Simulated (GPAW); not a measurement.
# Quasiparticle gap of BeSe (F-43m) in GPAW

Aim: the G0W0 gap of BeSe (F-43m) on LDA, step by step.

Main program and level: GPAW 26.7.0; LDA and many-body steps on it, plane waves.

The database entry behind the starting cell differs from later determinations by our own check (about 1.3 % short), so it need not match the best structure at ambient conditions.

**1. Starting point**

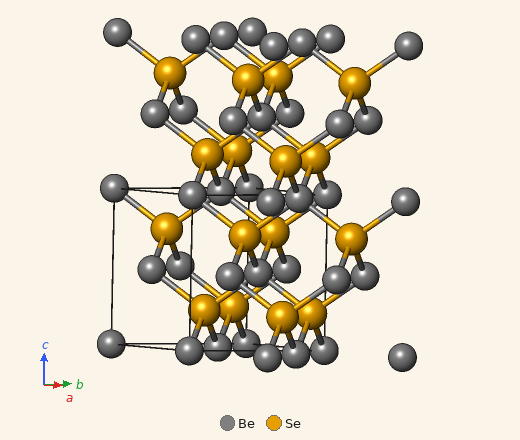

Start, viewed slightly off an axis; beryllium grey, selenium orange. 2×1×2 cells are drawn. This picture shows the conventional cell, with its axes. Bonds to atoms that aren't drawn are left out. Some periodic images of atoms are drawn too.

Coordinates:

```cif
data_structure
_symmetry_space_group_name_H-M 'F-43m'
_symmetry_Int_Tables_number 216
_cell_length_a 5.0700
_cell_length_b 5.0700
_cell_length_c 5.0700
_cell_angle_alpha 90.000
_cell_angle_beta 90.000
_cell_angle_gamma 90.000
_cell_volume 130.32
loop_
_atom_site_label
_atom_site_type_symbol
_atom_site_symmetry_multiplicity
_atom_site_Wyckoff_symbol
_atom_site_fract_x
_atom_site_fract_y
_atom_site_fract_z
_atom_site_occupancy
Be1 Be 4 a 0.00000 0.00000 0.00000 1
Se1 Se 4 d 0.25000 0.25000 0.75000 1
```

The cell and positions come from the Crystallography Open Database and are kept as given unless a step says otherwise.

**2. Ground state**

This step: GPAW 26.7.0; DFT, LDA, plane waves, PAW.

The ground-state density comes first.

run.py reads:

```python
import json
import numpy as np
from gpaw.mpi import world
from ase import Atoms
from gpaw import GPAW, PW, FermiDirac

atoms = Atoms(['Be', 'Se'],
    cell=[[0.0000000000, 2.5350000000, 2.5350000000],
      [2.5350000000, 0.0000000000, 2.5350000000],
      [2.5350000000, 2.5350000000, 0.0000000000]],
    scaled_positions=[[0.0000000000, 0.0000000000, 0.0000000000],
      [0.2500000000, 0.2500000000, 0.2500000000]],
    pbc=(True, True, True))
calc = GPAW(mode=PW(600),
    xc='LDA',
    kpts={'size': (8, 8, 8), 'gamma': True},
    occupations=FermiDirac(0.001),
    nbands=-7,
    convergence={'density': 1e-6, 'bands': -3},
    maxiter=100,
    txt='gs.txt')
atoms.calc = calc
res = {'energy': atoms.get_potential_energy()}
kpts = calc.get_ibz_k_points()
res['kpts'] = kpts
res['eigenvalues'] = [calc.get_eigenvalues(kpt=k) for k in range(len(kpts))]
res['n_electrons'] = calc.get_number_of_electrons()
calc.write('gs.gpw')

if world.rank == 0:
    with open('result.json', 'w') as f:
        json.dump(res, f, default=lambda x: x.tolist())
```

On the command line:

```
$ mpirun -n 4 gpaw python run.py
```

Numbers of over 12 decimals in the logs are rounded to 6 here.

The log of the run:

```text
__  _  _
 | _ |_)|_||  |
 |__||  | ||/\| - 26.7.0

Input parameters:
  mode=PW(ecut=600.0),
  convergence={'density': 1e-06, 'bands': -3},
  kpts=MonkhorstPack(size=(8, 8, 8), gamma=True),
  maxiter=100,
  nbands=-7,
  occupations=Occupations(name='fermi-dirac', width=0.001, fixmagmom=False),
  xc=XC(name='LDA')
  [... matrices ...]
Diagonalizing LCAO Hamiltonian
Converting LCAO to pw mode

           Se

       Be

Atoms  # Å, Bohr magnetons
|   | symbol |        x |        y |        z |    initial magnetic moments |
| 0 |     Be | 0.000000 | 0.000000 | 0.000000 | ( 0.0000,  0.0000,  0.0000) |
| 1 |     Se | 1.267500 | 1.267500 | 1.267500 | ( 0.0000,  0.0000,  0.0000) |

Unit cell  # Å
| periodic |        x |        y |        z |  lengths |    angles |
|      yes | 0.000000 | 2.535000 | 2.535000 | 3.585031 | 60.000000 |
|      yes | 2.535000 | 0.000000 | 2.535000 | 3.585031 | 60.000000 |
|      yes | 2.535000 | 2.535000 | 0.000000 | 3.585031 | 60.000000 |

Number of symmetries: 24
Symmetry operations  # r_c * U_cc + t_c -> r_c
|    | kind |            matrix            |
|  0 |  E   |  1, 0, 0,  0, 1, 0,  0, 0, 1 |
|  1 |  σ   |  1, 0, 0,  0, 0, 1,  0, 1, 0 |
|  2 |  σ   |  1, 0,-1,  0, 1,-1,  0, 0,-1 |
|  3 |  C3  |  1, 0,-1,  0, 0,-1,  0, 1,-1 |
|  4 |  C3  |  1,-1, 0,  0,-1, 1,  0,-1, 0 |
|  5 |  σ   |  1,-1, 0,  0,-1, 0,  0,-1, 1 |
|  6 |  σ   |  0, 1, 0,  1, 0, 0,  0, 0, 1 |
|  7 |  C3  |  0, 1, 0,  0, 0, 1,  1, 0, 0 |
|  8 |  C2  |  0, 1,-1,  1, 0,-1,  0, 0,-1 |
|  9 |  S4  |  0, 1,-1,  0, 0,-1,  1, 0,-1 |
| 10 |  C3  |  0, 0, 1,  1, 0, 0,  0, 1, 0 |
| 11 |  σ   |  0, 0, 1,  0, 1, 0,  1, 0, 0 |
| 12 |  S4  |  0, 0,-1,  1, 0,-1,  0, 1,-1 |
| 13 |  C3  |  0, 0,-1,  0, 1,-1,  1, 0,-1 |
| 14 |  S4  |  0,-1, 1,  1,-1, 0,  0,-1, 0 |
| 15 |  C2  |  0,-1, 1,  0,-1, 0,  1,-1, 0 |
| 16 |  C3  |  0,-1, 0,  1,-1, 0,  0,-1, 1 |
| 17 |  S4  |  0,-1, 0,  0,-1, 1,  1,-1, 0 |
| 18 |  S4  | -1, 1, 0, -1, 0, 1, -1, 0, 0 |
| 19 |  C3  | -1, 1, 0, -1, 0, 0, -1, 0, 1 |
| 20 |  C3  | -1, 0, 1, -1, 1, 0, -1, 0, 0 |
| 21 |  S4  | -1, 0, 1, -1, 0, 0, -1, 1, 0 |
| 22 |  σ   | -1, 0, 0, -1, 1, 0, -1, 0, 1 |
| 23 |  C2  | -1, 0, 0, -1, 0, 1, -1, 1, 0 |

BZ-sampling:
  Number of BZ points: 512
  Number of IBZ points: 29

  Monkhorst-Pack size: [8, 8, 8]
  Monkhorst-Pack shift: [0.0625, 0.0625, 0.0625]

K-points  # in reciprocal-cell coordinates
|     |                                coordinates |     weight |
|   0 | (  0.00000000,   0.00000000,   0.00000000) | 0.00195312 |
|   1 | (  0.12500000,   0.12500000,   0.00000000) | 0.01171875 |
|   2 | (  0.12500000,   0.12500000,   0.12500000) | 0.01562500 |
|   3 | (  0.25000000,   0.12500000,   0.12500000) | 0.02343750 |
|   4 | (  0.25000000,   0.25000000,   0.00000000) | 0.01171875 |
|   5 | (  0.25000000,   0.25000000,   0.12500000) | 0.04687500 |
|   6 | (  0.25000000,   0.25000000,   0.25000000) | 0.01562500 |
|   7 | (  0.37500000,   0.25000000,  -0.37500000) | 0.04687500 |
|   8 | (  0.37500000,   0.25000000,   0.12500000) | 0.04687500 |
|   9 | (  0.37500000,   0.25000000,   0.25000000) | 0.04687500 |
| ... |                                            |            |
|  28 | (  0.50000000,   0.50000000,   0.50000000) | 0.00781250 |

Plane wave coefficients: 1106
Cutoff: 600.0 eV

Spin-components: 1 (collinear spins)
Bands:           11
Projectors:      8
Spin-degeneracy: 2
Datatype:        complex128

  Storage: CPU
  Wave functions: 5_445_968 bytes (1_361_492 per core)
  Projectors: 9_406_672 bytes (2_351_668 per core)
  [... matrices ...]
Parallelization:
  kpt:    4
  domain: 1
  band:   1

Density:
  Valence electrons: 8.0
  Components: 1
  Grid points: [21 21 21]
  Charge: 0.0  # |e|

Potential:
  Grid points: [21 21 21]

species:
  Be:
    name:    Beryllium
    Z:       4.0
    valence: 2
    core:    2
    charge:  0.0  # [|e|]
    compensation charges:
      type: gauss
      rc: 0.25  # [Å]
      lmax: 2
    cutoffs:
      filter: 1.42  # [Å]
      core: 1.84  # [Å]
    projectors
    | kind |    occ | energy [eV] | rcut [Å] |
    |   2s |  2.000 |      -5.600 |    0.794 |
    |   2p |  0.000 |      -2.099 |    0.794 |
    |    s |        |      21.612 |    0.794 |

    Using partial waves for Be as LCAO basis

  Se:
    name:    Selenium
    Z:       34.0
    valence: 6
    core:    28
    charge:  0.0  # [|e|]
    compensation charges:
      type: gauss
      rc: 0.27  # [Å]
      lmax: 2
    cutoffs:
      filter: 1.77  # [Å]
      core: 2.67  # [Å]
    projectors
    | kind |    occ | energy [eV] | rcut [Å] |
    |   4s |  2.000 |     -17.472 |    0.847 |
    |   4p |  4.000 |      -6.656 |    1.005 |
    |    s |        |       9.739 |    0.847 |
    |    p |        |      20.555 |    1.005 |
    |    d |        |       0.000 |    0.847 |

    Using partial waves for Se as LCAO basis

Reference energy: -66410.362087  # eV

eigensolver:
  PPCG
  Converge bands: -3
  niter=2

density mixing:
  MSR1-Mixer
  Pratt-step length: 0.05
  Maximum mixing coefficient: 0.75
  Old densities: 10
  SVD Regularization: 0.005
  Good broyden scale: 1.0
  Trust region scale: 1.0
  Backstep threshold: 4.0
  History deletion threshold: 6.0
  Fourier metric: weight=20.0, sigma=0.015

occupation numbers:
  Fermi-Dirac:
    width: 0.0010  # eV

poisson solver:
  ecut: 4800.0  # eV

xc functional:
  name: None

Initialization done in: 0.595 s

convergence criteria:
- Maximum integral of absolute [dens]ity change: 1e-06 electrons / valence electron
- Maximum [total energy] change in last 3 cyles: 0.0005 eV / valence electron
- Maximum integral of absolute [eigenst]ate change: 4e-08 eV^2 / valence electron
maximum number of iterations: 100

SCF iterations
|iter     |     time |      energy | eigst |  dens |
|iter:   1|  |  -10.157316 | +1.07 |       |
|iter:   2|  |  -10.138078 | -0.68 | -0.94 |
|iter:   3|  |   -9.997719 | -1.67 | -0.97 |
|iter:   4|  |   -9.994136 | -2.88 | -1.59 |
|iter:   5|  |   -9.994079c| -4.35 | -2.25 |
|iter:   6|  |   -9.994081c| -5.59 | -3.66 |
|iter:   7|  |   -9.994081c| -6.74 | -4.06 |
|iter:   8|  |   -9.994081c| -7.36 | -4.67 |
|iter:   9|  |   -9.994081c| -7.84c| -5.45 |
|iter:  10|  |   -9.994081c| -8.31c| -5.96 |
|iter:  11|  |   -9.994081c| -8.68c| -6.47c|

Converged in 11 steps
SCF loop duration: 1.614 s (0.147 s/step)
Energy contributions relative to reference atoms: (reference = -66410.362087)
  [... matrices ...]
Energy contributions:
  Kinetic:          17.537244
  Coulomb:         -15.630774
  Zero:             -0.041277
  External:          0.000000
  Xc:              -11.859275
  Entropy:          -0.000000
  Spinorbit:         0.000000
  ----------------------------
  Free energy:      -9.994081
  Extrapolated:     -9.994081

dipole moment: (-9.492470, -9.492470, -9.492470)  # |e|*Ang

Fermi level: 6.766
Eigenvalues  # (at kpt = [0.000, 0.000, 0.000])
| band index |      eig [eV] | occ [0-2] |
|          0 |        -8.976 |     2.000 |
|          1 |         5.153 |     2.000 |
|          2 |         5.153 |     2.000 |
|          3 |         5.153 |     2.000 |
|          4 |         9.644 |     0.000 |
|          5 |        10.098 |     0.000 |
|          6 |        10.098 |     0.000 |
|          7 |        10.098 |     0.000 |
|          8 |        17.301 |     0.000 |
|          9 |        17.937 |     0.000 |
|         10 |        17.937 |     0.000 |

Gap: 2.383 eV
Transition (v -> c):
  (s=0, k=0, n=3, [0.00, 0.00, 0.00]) -> (s=0, k=24, n=4, [0.50, 0.50, 0.00])
Direct/indirect transitions are different
Direct gap: 4.491 eV
Transition at: (s=0, k=0, n=3, [0.00, 0.00, 0.00])
# Writing to gs.gpw (mode='')
  [... matrices ...]
```

Elapsed: 3.6 s, on 4 MPI ranks of Arm Neoverse V2, shared host; peak memory 0.68 GiB.

Numbers from this step:

| Property | Result |
| --- | --- |
| total energy | -9.994 eV |
| gap | 2.383 eV |
| k of the valence top | 0, 0, 0 |
| k of the conduction bottom | 0.5, 0.5, 0 |
| least direct gap | 4.491 eV |

The gap is indirect, with the least direct gap 2.11 eV higher.

**3. Empty states on the mesh, 6×6×6 mesh, 83 bands**

The sums over transitions need many empty states on a uniform mesh; this step solves for them.

run.py reads:

```python
import json
import numpy as np
from gpaw.mpi import world
from gpaw import GPAW

calc = GPAW('gs.gpw').fixed_density(kpts={'size': (6, 6, 6), 'gamma': True},
    parallel={'domain': 1, 'band': 1},
    txt='nscf.txt')
calc.diagonalize_full_hamiltonian(nbands=83)
calc.write('full.gpw', mode='all')
res = {}
kpts = calc.get_ibz_k_points()
res['kpts'] = kpts
res['eigenvalues'] = [calc.get_eigenvalues(kpt=k) for k in range(len(kpts))]
res['n_electrons'] = calc.get_number_of_electrons()

if world.rank == 0:
    with open('result.json', 'w') as f:
        json.dump(res, f, default=lambda x: x.tolist())
```

On the command line:

```
$ mpirun -n 4 gpaw python run.py
```

The log of the run:

```text
Diagonalizing LCAO Hamiltonian
Converting LCAO to pw mode
convergence criteria:
- Maximum integral of absolute [eigenst]ate change: 4e-08 eV^2 / valence electron
maximum number of iterations: 100

SCF iterations
|iter     |     time |      energy | eigst |  dens |
|iter:   1|  |             | +1.10 |       |
|iter:   2|  |             | -0.51 |       |
|iter:   3|  |             | -2.46 |       |
|iter:   4|  |             | -4.08 |       |
|iter:   5|  |             | -5.47 |       |
|iter:   6|  |             | -6.80 |       |
|iter:   7|  |             | -7.52c|       |
SCF steps: 7
  __  _  _
 | _ |_)|_||  |
 |__||  | ||/\| - 26.7.0

Input parameters:
  mode=PW(ecut=600.0),
  convergence={'density': 1e-06, 'bands': -3},
  gpts=array([21, 21, 21]),
  kpts=MonkhorstPack(size=(6, 6, 6), gamma=True),
  maxiter=100,
  nbands=11,
  occupations=Occupations(name='fermi-dirac', width=0.001, fixmagmom=False),
  parallel={'domain': 1, 'band': 1},
  xc=XC(name='LDA')
Matrix size: 1082x1082
# Writing to full.gpw (mode='all')
  [... matrices ...]

timing:  # [seconds]
  Total: 4.987  # ━━━━━━━━━━━━━━━━━━━━━━━━━━━━━━━━━━━━━━━━━━━━━━━━━━━━━━━━━━━
```

Wall time 7.4 s (4 MPI ranks); peak memory 1.1 GiB.

This step gave:

```yaml
gap: 2.383 eV
k_of_the_valence_top: 0, 0, 0
k_of_the_conduction_bottom: 0.5, 0.5, 0
least_direct_gap: 4.491 eV
k_points_computed: 16
lowest_point_of_the_top_converged_band_above_the_valence_top: 92.2003 eV
```

On this mesh the gap is 2.383 eV.

**4. Screening and self-energy, 6×6×6 mesh, 73 bands, screening to 100 eV**

G0W0 replaces the xc potential by the self-energy, built once from these orbitals. Only a window of levels is corrected, while the sums run over the empty bands that the input names.

This step: G0W0 on LDA, plane waves, PAW.

run.py reads:

```python
import json
import numpy as np
from gpaw.mpi import world
from gpaw.response.g0w0 import G0W0

gw = G0W0('full.gpw',
    filename='gw',
    kpts=[0, 12],
    bands=(2, 6),
    ecut=100,
    nbands=73,
    integrate_gamma='WS',
    ppa=True)
gw.calculate()
res = {mode: {k: v for k, v in r.items() if k != 'sigma_eskwn'}
       for mode, r in gw.all_results.items()}

if world.rank == 0:
    with open('result.json', 'w') as f:
        json.dump(res, f, default=lambda x: x.tolist())
```

On the command line:

```
$ mpirun -n 4 gpaw python run.py
```

The log of the run:

```text
Using integrator: PointIntegrator
FrequencyGridDescriptor(from 0.000+0.000j to 0.000+27.211j eV, 2 points)
Nonperiodic BCs:  [False False False]
Using integrator: PointIntegrator
FrequencyGridDescriptor(from 0.000+0.000j to 0.000+27.211j eV, 2 points)
Nonperiodic BCs:  [False False False]
  ___  _ _ _
 |   || | | |
 | | || | | |
 |__ ||_____|
 |___|

BZ k-points: Symmetries present (total): 24

  [... matrices ...]
216 k-points: 6 x 6 x 6 Monkhorst-Pack grid + [1/12,1/12,1/12]
16 k-points in the irreducible part of the Brillouin zone
       k-points in crystal coordinates                weights
   0:     0.00000000    0.00000000    0.00000000          1/216
   1:     0.16666667    0.16666667    0.00000000          6/216
   2:     0.16666667    0.16666667    0.16666667          8/216
   3:     0.33333333    0.16666667    0.16666667         12/216
   4:     0.33333333    0.33333333   -0.33333333         12/216
   5:     0.33333333    0.33333333    0.00000000          6/216
   6:     0.33333333    0.33333333    0.16666667         24/216
   7:     0.33333333    0.33333333    0.33333333          8/216
   8:     0.50000000    0.33333333   -0.33333333         24/216
   9:     0.50000000    0.33333333   -0.16666667         12/216
          ...
  15:     0.50000000    0.50000000    0.50000000          4/216

Distributing spins, k-points and bands (1 x 2 x 4) over 4 processes
Number of blocks: 1

Quasi particle states:
k-points (IBZ indices): [0, 12]
Band range: (2, 6)
  [... matrices ...]
Computational parameters:
Plane wave cut-off: 100 eV
Number of bands: 73
Coulomb cutoff: None
Broadening: 0.1 eV

fxc modes: GW
Kernel: RPA
Using Godby-Needs plasmon-pole approximation:
  Fitting energy: i*E0, E0 = 1.000 Hartree
Summing all q:

Calculating screened Coulomb potential
No Coulomb truncation
FrequencyGridDescriptor(from 0.000+0.000j to 0.000+27.211j eV, 2 points)
Removing empty qpoint cache files...

Calculating chi0 body with:
    Ground state adapter containing:
    Number of spins: 1
    Number of kpoints: 216
    Number of irreducible kpoints: 16
    Number of completely occupied states: 4
    Number of partially occupied states: 4
    Occupied states memory: 0.565247 M / cpu

    Linear response parametrization:
    q_c: [1.3877787807814457e-17, 1.3877787807814457e-17, 1.3877787807814457e-17]
    Number of frequency points: 2
    Planewave cutoff: 100.0
    Number of bands: 73
    Number of planewaves: 65
    Broadening (eta): 1e-06
    comm.size: 4
    kncomm.size: 4
    blockcomm.size: 1

    Memory estimate of potentially large arrays:
        chi0_wGG: 0.128937 M / cpu
Integrating chi0 body.

Symmetries of q_c:
    Direct symmetries (Uq -> q): 24
    Indirect symmetries (TUq -> q): 24
In total 48 allowed symmetries.

  [... matrices ...]
16 groups of equivalent kpoints. 92.592593% reduction.

Integral kind: response function
Integrating chi0 head and wings.

Symmetries of q_c:
    Direct symmetries (Uq -> q): 24
    Indirect symmetries (TUq -> q): 24
In total 48 allowed symmetries.

  [... matrices ...]
16 groups of equivalent kpoints. 92.592593% reduction.

Integral kind: response function wings

Calculating chi0 body with:
    Ground state adapter containing:
    Number of spins: 1
    Number of kpoints: 216
    Number of irreducible kpoints: 16
    Number of completely occupied states: 4
    Number of partially occupied states: 4
[... the further q-points ...]

Results:
f:      Occupation numbers
eps:     KS-eigenvalues [eV]
vxc:     KS vxc [eV]
exx:     Exact exchange [eV]
sigma:   Self-energies [eV]
dsigma:  Self-energy derivatives
Z:       Renormalization factors
qp:      QP-energies [eV]

k-point 0 (0): (0.000, 0.000, 0.000)                GW
band       f     eps     vxc     exx   sigma  dsigma       Z      qp
                                                                   GW
   2   1.000   5.153 -16.042 -18.077   1.488  -0.238   0.808   4.712
   3   1.000   5.153 -16.042 -18.077   1.488  -0.238   0.808   4.712
   4   0.000   9.644 -13.912  -8.624  -4.066  -0.224   0.817  10.642
   5   0.000  10.098 -11.500  -6.337  -4.133  -0.233   0.811  10.933

k-point 1 (12): (0.500, 0.500, 0.000)                GW
band       f     eps     vxc     exx   sigma  dsigma       Z      qp
                                                                   GW
   2   1.000   2.321 -14.018 -17.118   2.215  -0.261   0.793   1.618
   3   1.000   2.321 -14.018 -17.118   2.215  -0.261   0.793   1.618
   4   0.000   7.536 -10.130  -5.784  -3.665  -0.212   0.825   8.098
   5   0.000   9.291 -11.029  -6.467  -3.906  -0.223   0.818   9.827
```

The job ended after 35 s (4 MPI ranks; peak memory 1.1 GiB; 2.3 min of CPU time).

Numbers from this step:

| Quantity | Value |
| --- | --- |
| G0W0 gap on the points computed | 3.386 eV |
| least direct G0W0 gap on the computed points | 5.931 eV |
| Z at the valence top | 0.8078 |
| Z at the conduction bottom | 0.8253 |
| starting gap on the mesh | 2.383 eV |
| k of the valence top | 0, 0, 0 |
| k of the conduction bottom | 0.5, 0.5, 0 |

The gap on the mesh goes from 2.38 eV to 3.39 eV, a correction of +1.00 eV.

Limits: finite bands, cutoff and mesh; no spin-orbit coupling. v1 is the top filled band, c1 the lowest empty one. The levels before and after the correction (eV, zero at the valence-band top of each column):

```csv
,conduction bottom,valence top
Kohn-Sham,2.38,0.00
G0W0,3.39,0.00
```

```csv
,level,energy (eV)
Kohn-Sham,Γ v2-v1,0.000
Kohn-Sham,Γ c1,4.491
Kohn-Sham,Γ c2,4.945
Kohn-Sham,(0.5 0.5 0) v2-v1,-2.833
Kohn-Sham,(0.5 0.5 0) c1,2.383
Kohn-Sham,(0.5 0.5 0) c2,4.138
G0W0,Γ v2-v1,0.000
G0W0,Γ c1,5.931
G0W0,Γ c2,6.221
G0W0,(0.5 0.5 0) v2-v1,-3.093
G0W0,(0.5 0.5 0) c1,3.386
G0W0,(0.5 0.5 0) c2,5.115
```

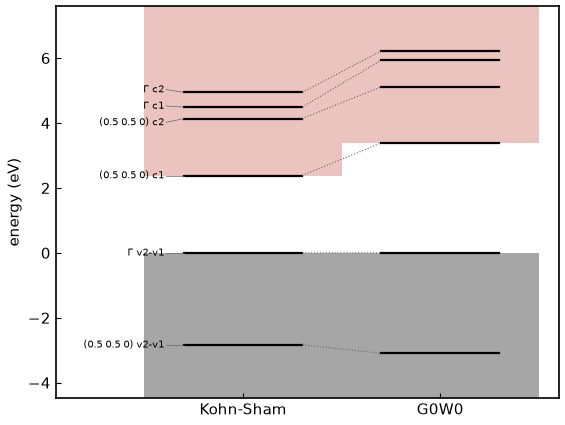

Levels before and after the correction. Shaded: valence and conduction bands.

**5. Where the time went**

Times are wall times on 4 MPI ranks of Arm Neoverse V2, shared host, good to a factor of about two.

```csv
step,time,share,memory (GiB)
ground state,3.6 s,8 %,0.68
empty states on the mesh,7.4 s,16 %,1.1
screening and self-energy,35 s,76 %,1.1
```

**6. Outcome**

| Quantity | Value |
| --- | --- |
| LDA gap | 2.38 eV, indirect |
| G0W0 gap on the mesh | 3.39 eV |
| GW settings | 6×6×6 mesh, 73 bands, screening to 100 eV, Godby-Needs plasmon pole |
| known limits | not at the basis limit; no spin-orbit coupling |

What this shows: G0W0 moves the gap on the mesh from 2.38 eV to 3.39 eV (+1.00 eV), with Z of 0.81 and 0.83 at the edges. Only 2 of the mesh's irreducible points were corrected, so a valley elsewhere could overtake. The dearest step here is «screening and self-energy». Bands and cutoff are finite, so the gap is not at the basis limit. The miss can reach some tenths of an eV and take either sign; the mesh is an error of its own. These stock PAW sets were not made for GW; the filled d or f shell of Se lies in the frozen core, which bears on start and correction. In the G0W0 run levels were corrected at 2 k points alone, so a gap called «on the mesh» is the least over those, and an edge elsewhere would be missed. The many-body steps are scalar-relativistic: spin-orbit coupling is not in them.

[Paths, hosts, dates, memory and timing lines, banners, echoed tables and standing remarks are left out of the program output.]

[Logs are printed without paths, hosts, clocks, repeated set-up lines and the standing remarks that a program may print on its own settings, such as how far it seeks lower states.]

[Runs of the session that timed out or met a known fault of the program may be left out.]

[Hosts, paths, dates, database ids (printed as entryN), source tags and the programs' standing remarks are cut or masked in the printed files.]
